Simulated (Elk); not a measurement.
# PbO2 (Plattnerite): optical spectrum from first principles

Aim: the dielectric function of PbO2 (Plattnerite), and the optical constants that follow from it.

Calculated with Elk 11.2.3 (patched build); DFT, LDA, all-electron APW+lo, Dirac cores, scalar-relativistic bands, independent-particle optical response without local fields.

## (1) Set-up

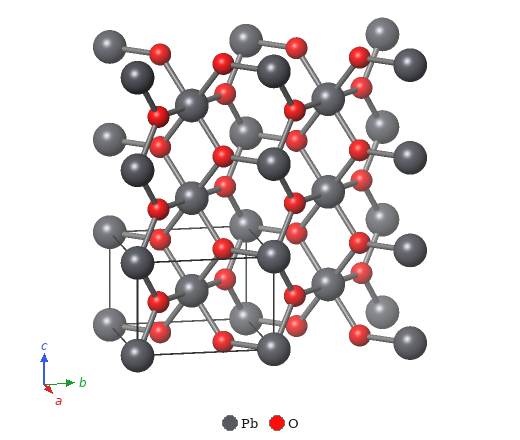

The starting structure, seen slightly off an axis (lead dark grey, oxygen red). 1×2×3 cells are drawn. Some periodic images of atoms are drawn too.

## (2) Ground state

First the ground state: is it a metal or has it a gap?

This step: DFT, LDA, all-electron APW+lo, Dirac cores, scalar-relativistic bands, ground state (Elk 11.2.3 (patched build)).

elk.in

```
tasks
  0
  120

xctype
  3

nempty
  8

lorbcnd
  .true.

rgkmax
  7.0

swidth
  0.0018375

maxscl
  100

epsengy
  1e-05

sppath
  './'

avec
  9.368695208057 0.000000000000 0.000000000000
  0.000000000000 9.368695208057 0.000000000000
  0.000000000000 0.000000000000 6.402203137620

atoms
  2
  'Pb.in'
  2
  0.500000000000 0.500000000000 0.500000000000   0.000 0.000 0.000
  0.000000000000 0.000000000000 0.000000000000   0.000 0.000 0.000
  'O.in'
  4
  0.807200000000 0.192800000000 0.500000000000   0.000 0.000 0.000
  0.692800000000 0.692800000000 0.000000000000   0.000 0.000 0.000
  0.192800000000 0.807200000000 0.500000000000   0.000 0.000 0.000
  0.307200000000 0.307200000000 0.000000000000   0.000 0.000 0.000

ngridk
  5 5 7
```

Started as:

```console
$ OMP_NUM_THREADS=4 elk
```

Numbers of over 12 decimals in the logs are rounded to 6 here.

Log:

```text
┌─────────────────────────┐
│ Elk code version 11.2.3 │
└─────────────────────────┘

All units are atomic (Hartree, Bohr, etc.)

┌─────────────────────────────────────────────────┐
│ Ground-state run starting from atomic densities │
└─────────────────────────────────────────────────┘

Lattice vectors :
   9.368695208       0.000000000       0.000000000
   0.000000000       9.368695208       0.000000000
   0.000000000       0.000000000       6.402203138

Reciprocal lattice vectors :
  0.6706574574       0.000000000       0.000000000
   0.000000000      0.6706574574       0.000000000
   0.000000000       0.000000000      0.9814098635

Unit cell volume      :    561.9370542
Brillouin zone volume :   0.4414199270

Muffin-tin inner radius fraction :   0.1000000000E-01

Nuclei treated as point charges

Species : 1 (Pb)
 parameters loaded from : Pb.in
 name : lead
 nuclear charge    :   -82.00000000
 electronic charge :    82.00000000
 atomic mass :    377702.4943
 muffin-tin radius :    2.447075805
 number of radial points in muffin-tin :    697
 inner part over the whole radius :   0.9907275719E-02
 number on inner part of muffin-tin    :    499
 approximate nuclear radius :   0.1047603524E-03
 number of mesh points to nuclear radius :    265
 atomic positions (lattice), magnetic fields (Cartesian) :
  1 :   0.00000000  0.00000000  0.00000000    0.00000000  0.00000000  0.00000000
  2 :   0.50000000  0.50000000  0.50000000    0.00000000  0.00000000  0.00000000

Species : 2 (O)
 parameters loaded from : O.in
 name : oxygen
 nuclear charge    :   -8.000000000
 electronic charge :    8.000000000
 atomic mass :    29165.12205
 muffin-tin radius :    1.573120160
 number of radial points in muffin-tin :    297
 inner part over the whole radius :   0.9645189364E-02
 number on inner part of muffin-tin    :    203
 approximate nuclear radius :   0.5115538663E-04
 number of mesh points to nuclear radius :     88
 atomic positions (lattice), magnetic fields (Cartesian) :
  1 :   0.30720000 -0.30720000  0.00000000    0.00000000  0.00000000  0.00000000
  2 :   0.19280000  0.19280000  0.50000000    0.00000000  0.00000000  0.00000000
  3 :  -0.30720000  0.30720000  0.00000000    0.00000000  0.00000000  0.00000000
  4 :  -0.19280000 -0.19280000  0.50000000    0.00000000  0.00000000  0.00000000

Total number of atoms per unit cell :    6
Total muffin-tin volume :    187.9891634
 ratio of muffin-tin to unit cell volume :   0.3345377601

Spin treatment :
 spin-unpolarised

Number of Bravais lattice symmetries :   16
Number of crystal symmetries         :   16
Crystal has inversion symmetry
Real symmetric eigensolver will be used

k-point grid :      5     5     7
k-point offset :    0.000000000       0.000000000       0.000000000
k-point set is reduced with full crystal symmetry group
Total number of k-points :       24

Muffin-tin radius times maximum |G+k| :    7.000000000
 using average radius
Maximum |G+k| for APW functions       :    3.754481157
Maximum (1/2)|G+k|²                   :    7.048064379
Maximum |G| for potential and density :    12.00000000
Constant for pseudocharge density :    7
 order of it for each species :   14  14
 order of it for pair densities of each species (exact exchange by exxq0 0: 14) :   14   5
Radial integration step length :    1

G-vector grid sizes :     36    36    25
Number of G-vectors :    16397

Maximum angular momentum used for
 APW functions            :    8
 outer part of muffin-tin :    6
 inner part of muffin-tin :    2

Total nuclear charge    :   -196.0000000
Total core charge       :    144.0000000
Total valence charge    :    52.00000000
Total excess charge     :    0.000000000
Total electronic charge :    196.0000000

Effective Wigner radius, rₛ :   0.8812808435

Number of empty states         :     48
Total number of valence states :     75
Total number of core states    :    144

Conduction state local-orbitals added automatically
Third-order local-orbitals added for an l without core states : F
Total number of local-orbitals :    344

Exchange-correlation functional :      3     0     0
 Perdew-Wang/Ceperley-Alder, Phys. Rev. B 45, 13244 (1992)
 gradient requirement :    0
 local density approximation (LDA)

Smearing type :    3
 Fermi-Dirac
Smearing width :   0.1837500000E-02
Effective electronic temperature (K) :    580.2366081

Mixing type :    3
 Broyden mixing, J. Phys. A: Math. Gen. 17, L317 (1984)

Kohn-Sham potential initialised from atomic data

┌──────────────────────────────┐
│ Self-consistent loop started │
└──────────────────────────────┘

┌─────────────────┐
│ Loop number : 1 │
└─────────────────┘

Energies :
 Fermi                       :    -0.32578502475075E-01
 sum of occupied eigenvalues :     -26037.734386971
 electron kinetic            :      48994.703811603
 core electron kinetic       :      48667.907739106
 Coulomb                     :     -90338.260238510
 Coulomb potential           :     -73987.700773103
 nuclear-nuclear             :     -3170.3862944063
 electron-nuclear            :     -100399.27795583
 Hartree                     :      13231.404011726
 Madelung                    :     -53344.409851958
 xc potential                :     -1044.7374254701
 exchange                    :     -771.47059761097
 correlation                 :     -19.550086192780
 electron entropic           :    -0.19183802732041E-06
 total energy                :     -42134.577110903

Density of states at Fermi energy :   0.5347551024E-02
 (states/Hartree/unit cell)

Estimated indirect band gap :   0.3365919812E-01
 from k-point 21 to k-point 1
Estimated direct band gap   :   0.3958218399E-01
 at k-point 1

Charges :
 core                        :    144.0000000
 valence                     :    52.00000000
 interstitial                :    7.997066626
 muffin-tins (core leakage)
  species : 1 (Pb)
   atom 1                    :    79.04812145     (  0.6799317839E-02)
   atom 2                    :    79.04812145     (  0.6799317839E-02)
  species : 2 (O)
   atom 1                    :    7.476672617     ( -0.4195666136E-05)
   atom 2                    :    7.476672617     ( -0.4195666136E-05)
   atom 3                    :    7.476672617     ( -0.4195666136E-05)
   atom 4                    :    7.476672617     ( -0.4195666136E-05)
 total in muffin-tins        :    188.0029334
 total calculated charge     :    195.9828174
 total charge                :    196.0000000
 error                       :   0.1718264333E-01

┌─────────────────┐
│ Loop number : 2 │
└─────────────────┘

Energies :
 Fermi                       :    -0.30279794297448E-01
 sum of occupied eigenvalues :     -26037.770786683
 electron kinetic            :      48993.133572107
 core electron kinetic       :      48667.457106594
 Coulomb                     :     -90338.402464190
 Coulomb potential           :     -73987.237576665
 nuclear-nuclear             :     -3170.3862944063
 electron-nuclear            :     -100400.00962181
 Hartree                     :      13231.993452031
 Madelung                    :     -53344.783675858
 xc potential                :     -1043.6667821249
 exchange                    :     -771.45375899380
 correlation                 :     -19.549178162879
 electron entropic           :    -0.30291646501357E-06
 total energy                :     -42136.271829543

Density of states at Fermi energy :   0.8866933122E-02
 (states/Hartree/unit cell)

Estimated indirect band gap :   0.3178493651E-01
 from k-point 21 to k-point 1
Estimated direct band gap   :   0.3727597575E-01
 at k-point 1

Charges :
 core                        :    144.0000000
 valence                     :    52.00000000
 interstitial                :    8.022775470
 muffin-tins (core leakage)
  species : 1 (Pb)
   atom 1                    :    79.06005167     (  0.6787616087E-02)
   atom 2                    :    79.06005167     (  0.6787616087E-02)
  species : 2 (O)
   atom 1                    :    7.464280296     ( -0.4195461364E-05)
   atom 2                    :    7.464280296     ( -0.4195461364E-05)
   atom 3                    :    7.464280296     ( -0.4195461364E-05)
   atom 4                    :    7.464280296     ( -0.4195461364E-05)
 total in muffin-tins        :    187.9772245
 total calculated charge     :    195.9828537
 total charge                :    196.0000000
 error                       :   0.1714633209E-01

RMS change in Kohn-Sham potential (target) :   0.2953277514     (  0.1000000000E-05)
Absolute change in total energy (target)   :    1.694718640     (  0.1000000000E-04)

[... 14 loops left out ...]

┌──────────────────┐
│ Loop number : 17 │
└──────────────────┘

Energies :
 Fermi                       :     0.159889
 sum of occupied eigenvalues :     -26021.992235332
 electron kinetic            :      48997.329990864
 core electron kinetic       :      48668.697659990
 Coulomb                     :     -90340.917577879
 Coulomb potential           :     -73970.278729450
 nuclear-nuclear             :     -3170.3862944063
 electron-nuclear            :     -100421.54552542
 Hartree                     :      13251.014241947
 Madelung                    :     -53355.778213154
 xc potential                :     -1049.0434967461
 exchange                    :     -770.82448158138
 correlation                 :     -19.517236326431
 electron entropic           :    -0.74234555213656E-04
 total energy                :     -42133.929379157

Density of states at Fermi energy :    5.015050906
 (states/Hartree/unit cell)

Estimated indirect band gap :   0.5233159518E-02
 from k-point 7 to k-point 1
Estimated direct band gap   :   0.1359792519E-01
 at k-point 2

Charges :
 core                        :    144.0000000
 valence                     :    52.00000000
 interstitial                :    8.923012377
 muffin-tins (core leakage)
  species : 1 (Pb)
   atom 1                    :    79.52501070     (  0.6375425216E-02)
   atom 2                    :    79.52501070     (  0.6375425216E-02)
  species : 2 (O)
   atom 1                    :    7.006741558     ( -0.4192856021E-05)
   atom 2                    :    7.006741558     ( -0.4192856021E-05)
   atom 3                    :    7.006741558     ( -0.4192856021E-05)
   atom 4                    :    7.006741558     ( -0.4192856021E-05)
 total in muffin-tins        :    187.0769876
 total calculated charge     :    195.9841892
 total charge                :    196.0000000
 error                       :   0.1581078296E-01

RMS change in Kohn-Sham potential (target) :   0.4882095879E-08 (  0.1000000000E-05)
Absolute change in total energy (target)   :   0.8555405657E-05 (  0.1000000000E-04)

Convergence targets achieved

┌──────────────────┐
│ Loop number : 18 │
└──────────────────┘

Energies :
 Fermi                       :     0.159889
 sum of occupied eigenvalues :     -26021.992235628
 electron kinetic            :      48997.329990491
 core electron kinetic       :      48668.697659643
 Coulomb                     :     -90340.917577830
 Coulomb potential           :     -73970.278729458
 nuclear-nuclear             :     -3170.3862944063
 electron-nuclear            :     -100421.54552531
 Hartree                     :      13251.014241886
 Madelung                    :     -53355.778213101
 xc potential                :     -1049.0434966604
 exchange                    :     -770.82448158038
 correlation                 :     -19.517236326337
 electron entropic           :    -0.74234555767847E-04
 total energy                :     -42133.929379480

Density of states at Fermi energy :    5.015050988
 (states/Hartree/unit cell)

Estimated indirect band gap :   0.5233159542E-02
 from k-point 7 to k-point 1
Estimated direct band gap   :   0.1359792467E-01
 at k-point 2

Charges :
 core                        :    144.0000000
 valence                     :    52.00000000
 interstitial                :    8.923012386
 muffin-tins (core leakage)
  species : 1 (Pb)
   atom 1                    :    79.52501069     (  0.6375425217E-02)
   atom 2                    :    79.52501069     (  0.6375425217E-02)
  species : 2 (O)
   atom 1                    :    7.006741556     ( -0.4192856331E-05)
   atom 2                    :    7.006741556     ( -0.4192856331E-05)
   atom 3                    :    7.006741556     ( -0.4192856331E-05)
   atom 4                    :    7.006741556     ( -0.4192856331E-05)
 total in muffin-tins        :    187.0769876
 total calculated charge     :    195.9841892
 total charge                :    196.0000000
 error                       :   0.1581078295E-01

┌──────────────────────────────┐
│ Self-consistent loop stopped │
└──────────────────────────────┘

Warning : core states of species 1 leak from the muffin-tin :   0.6375425217E-02

Wrote STATE.OUT
```

It took 59 s on 4 threads of Arm Neoverse N1, shared host; peak memory 0.23 GiB.

Read-outs, printed or worked out from the files:

```
total energy           : -42134 Ha
Fermi energy           : 4.351 eV
DOS at the Fermi level : 0.1843 states/eV/cell
```

There are states at the Fermi level within the smearing, so the occupations stay smeared and the carriers get a Drude term.

## (3) Independent particles

With the density converged, the vertical transitions are summed over the zone.

This step: DFT, LDA, all-electron APW+lo, Dirac cores, scalar-relativistic bands, independent-particle optical response without local fields (Elk 11.2.3 (patched build)).

elk.in: that of step 2 with these lines changed.

```diff
@@ -1,4 +1,10 @@
 tasks
-  0
-  120
+  121
+
+optcomp
+  1 1
+  3 3
+
+intraband
+  .true.
 
@@ -17,9 +23,7 @@
 swidth
-  0.0018375
+  0.0055124
 
-maxscl
-  100
-
-epsengy
-  1e-05
+wplot
+  400 100 0
+  0.0 0.58799
```

Started as:

```console
$ OMP_NUM_THREADS=4 elk
```

Log:

```text
┌─────────────────────────────────┐
│ Elk code version 11.2.3 started │
└─────────────────────────────────┘

┌────────────────────┐
│ Current task : 121 │
└────────────────────┘
Info(checkmt): changed muffin-tin radius of species 1 (Pb) from   2.8000 to   2.4471
Info(checkmt): changed muffin-tin radius of species 2 (O) from   1.8000 to   1.5731

Info(findsymcrys): atomic basis shift (lattice) :
  0.5000000000      0.5000000000      0.5000000000
See GEOMETRY.OUT for new atomic positions

Info(dielectric):
 dielectric tensor written to EPSILON_ij.OUT
 optical conductivity written to SIGMA_ij.OUT
 plasma frequency written to PLASMA_ij.OUT
 for components
  i = 1, j = 1
  i = 3, j = 3

┌──────────────────┐
│ Elk code stopped │
└──────────────────┘
```

The job ended after 3.2 s (4 threads; peak memory 0.04 GiB).

Numbers from this step:

- Drude plasma energy, first axis: 1.506 eV

The Im ε has structure finer than the step of the table below, so its rows give means over 1 eV, whole bins alone (the curve runs from 0.32 to 16.0 eV). Peaks (eV: height): E ∥ x 0.9: 5.01, 1.6: 4.82, 4.3: 6.27, 5.6: 3.33, 6.7: 3.51, 7.7: 4.25, 8.4: 3.75; E ∥ z 0.9: 3.31, 2.3: 5.73, 3.7: 5.94, 5.2: 5.79, 5.6: 4.97, 7.0: 8.67, 7.9: 7.35.

Sum at mesh points, not converged in k. The Im ε by photon energy; means over each step:

```csv
photon energy (eV),E ∥ x,E ∥ z
1,3.65,2.08
2,2.88,4.03
3,3.00,3.30
4,5.64,4.97
5,3.89,4.68
6,2.83,4.57
7,3.24,7.43
8,3.61,5.70
9,2.66,3.05
10,2.17,1.60
11,1.98,2.22
12,2.27,2.59
13,2.90,1.69
14,2.31,1.78
15,2.09,1.76
```

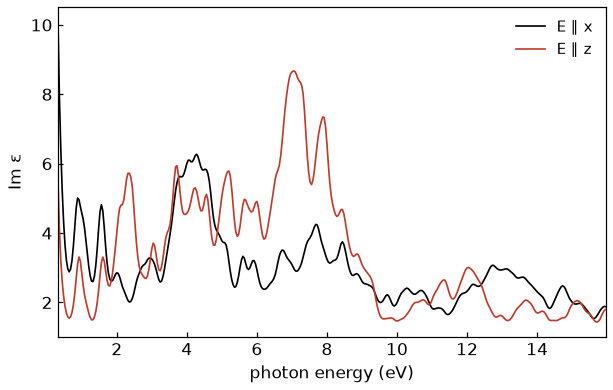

Im ε, plotted against photon energy.

Values under 1 per cm are given as 1; sum at mesh points, not converged in k. Absorption coefficient against photon energy:

```
photon energy (eV)  E ∥ x (1/cm)  E ∥ z (1/cm)
              1.00         96809         56062
              2.00         1.3e5         1.3e5
              3.00         2.0e5         2.1e5
              4.00         4.8e5         3.7e5
              5.00         5.7e5         5.1e5
              6.00         5.5e5         6.7e5
              7.00         6.3e5         1.2e6
              8.00         8.5e5         1.7e6
              9.00         8.9e5         1.4e6
             10.00         7.1e5         8.0e5
             11.00         8.1e5         8.8e5
             12.00         9.1e5         1.3e6
             13.00         1.3e6         1.1e6
             14.00         1.5e6         1.2e6
             15.00         1.5e6         1.3e6
```

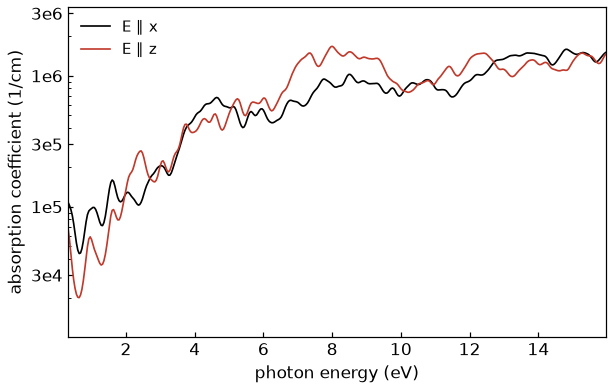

Absorption coefficient, plotted against photon energy.

The loss function −Im 1/ε at q → 0 has structure finer than the step of the table below, so its rows give means over 1 eV, whole bins alone (the curve runs from 0.32 to 16.0 eV). Peaks (eV: height): E ∥ x 0.5: 0.253, 5.2: 0.286, 9.4: 0.407, 11.0: 0.411, 14.3: 0.524, 15.6: 0.643; E ∥ z 0.4: 0.275, 10.0: 0.669, 11.6: 0.434, 13.1: 0.646, 14.4: 0.655, 15.7: 0.688.

Sum at mesh points, not converged in k. The loss function −Im 1/ε at q → 0 by energy loss; means over each step:

```
energy loss (eV)   E ∥ x   E ∥ z
               1   0.102  0.0423
               2  0.0882  0.0560
               3  0.0705  0.0718
               4   0.103  0.0938
               5   0.218   0.117
               6   0.207   0.119
               7   0.185   0.111
               8   0.233   0.172
               9   0.343   0.288
              10   0.337   0.571
              11   0.361   0.389
              12   0.271   0.365
              13   0.303   0.569
              14   0.428   0.553
              15   0.477   0.537
```

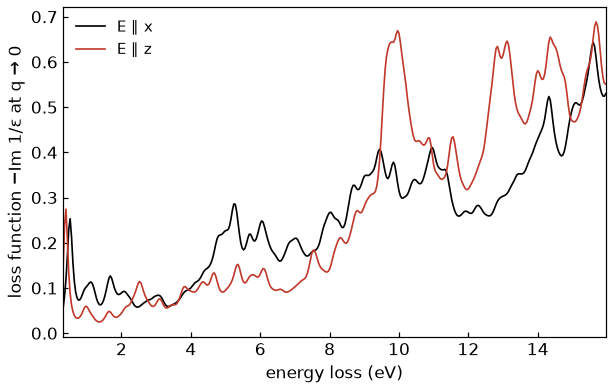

Loss function −Im 1/ε at q → 0 against energy loss.

The reflectivity at normal incidence has structure finer than the step of the table below, so its rows give means over 1 eV, whole bins alone (the curve runs from 0.32 to 16.0 eV). Peaks (eV: height): E ∥ x 0.9: 25.0, 1.5: 24.3, 4.6: 27.8, 7.7: 22.2, 8.5: 21.7, 13.7: 19.8, 14.8: 20.5; E ∥ z 2.3: 27.6, 3.7: 27.6, 5.2: 26.2, 7.4: 38.9, 8.0: 42.5, 8.6: 39.5, 9.4: 38.8.

Sum at mesh points, not converged in k. Table of reflectivity at normal incidence by photon energy; means over each step:

| photon energy (eV) | E ∥ x (%) | E ∥ z (%) |
| --- | --- | --- |
| 1 | 21.0 | 21.3 |
| 2 | 18.6 | 25.8 |
| 3 | 20.5 | 21.5 |
| 4 | 26.6 | 24.7 |
| 5 | 20.6 | 23.0 |
| 6 | 14.9 | 22.5 |
| 7 | 16.8 | 33.2 |
| 8 | 19.7 | 36.2 |
| 9 | 16.7 | 36.4 |
| 10 | 12.1 | 17.1 |
| 11 | 11.1 | 14.1 |
| 12 | 12.0 | 19.4 |
| 13 | 17.6 | 16.7 |
| 14 | 18.0 | 15.7 |
| 15 | 18.4 | 14.6 |

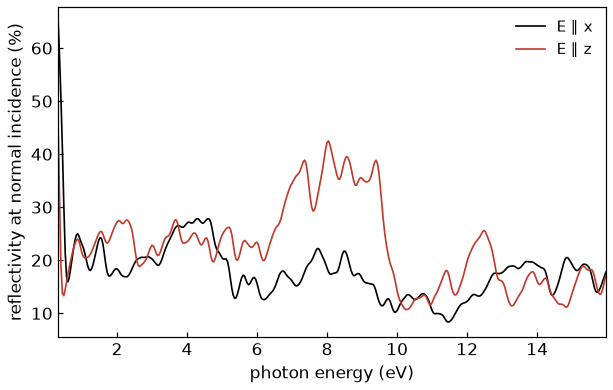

Reflectivity at normal incidence against photon energy.

From ε follow the optical constants at some laser and lamp lines:

```
wavelength (nm)   n x    k x  R (%) x  1/α x   n z    k z  R (%) z   1/α z
            800  2.51  0.948     24.1  67 nm  2.93  0.521     25.4  122 nm
            633  2.31  0.607     18.4  83 nm  3.01  0.595     26.7   85 nm
            532  2.31  0.442     17.1  96 nm  2.74  1.046     27.3   40 nm
            450  2.47  0.620     20.5  58 nm  2.42  0.570     19.5   63 nm
            365  2.63  0.605     22.4  48 nm  2.74  0.702     24.3   41 nm
            308  2.49  1.217     27.1  20 nm  2.49  0.923     23.6   27 nm
            248  1.68  1.126     20.5  18 nm  2.51  1.009     24.7   20 nm
```

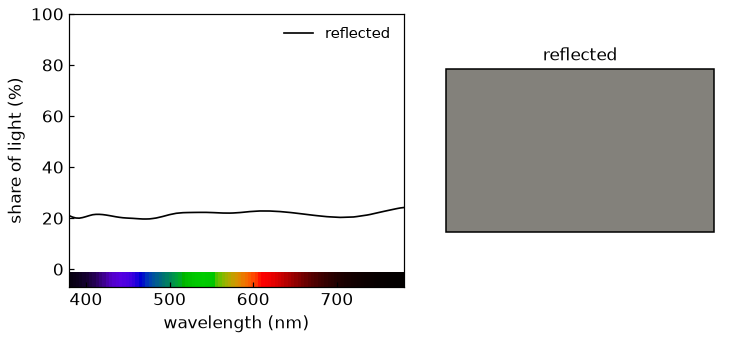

Light reflected across the visible range, with the colour that it makes of daylight (sRGB).

In reflection the computed colour is grey: x = 0.321, y = 0.340, luminous reflectivity 22 %.

## (4) Results

```
Drude plasma energy, first axis : 1.51 eV
```

What this shows: At this level (LDA, independent particles) PbO2 is a semimetal or has a tiny gap, with few carriers whose number hangs on mesh and smearing, and a Drude plasma energy of 1.5 eV along x and 1.2 eV along z. The mesh is too coarse to trust the carriers' weight, the reflectivity or the colour to better than tens of per cent. Along x the bare Drude plasma energy is 1.5 eV; Re ε first rises through zero at 0.49 eV, far lower, because interband transitions screen the carriers. Im ε is 4.2 there, so the loss peak at that energy is weak. In reflection the computed colour is grey: x = 0.321, y = 0.340, luminous reflectivity 22 %. The carriers' damping of 0.15 eV is typed, not computed; at 0.8 eV the carriers give 15 % of Im ε along the first axis; the rest comes from the sum over bands, which at low energy also holds close bands and the noise of the mesh. Spin-orbit coupling is left out although heavy atoms are present. The sum runs over mesh points 0.26 Å⁻¹ apart with no interpolation, so peaks are partly noise of the mesh, and the Drude plasma energy, a sum over the Fermi surface, isn't converged.

[Machine, clock and banner lines and Python warnings are left out of the logs.]

[Logs are printed without paths, hosts, clocks, repeated set-up lines and the standing remarks that a program may print on its own settings, such as how far it seeks lower states.]

[Hosts, paths, dates, database ids (printed as entryN), source tags and the programs' standing remarks are cut or masked in the printed files.]
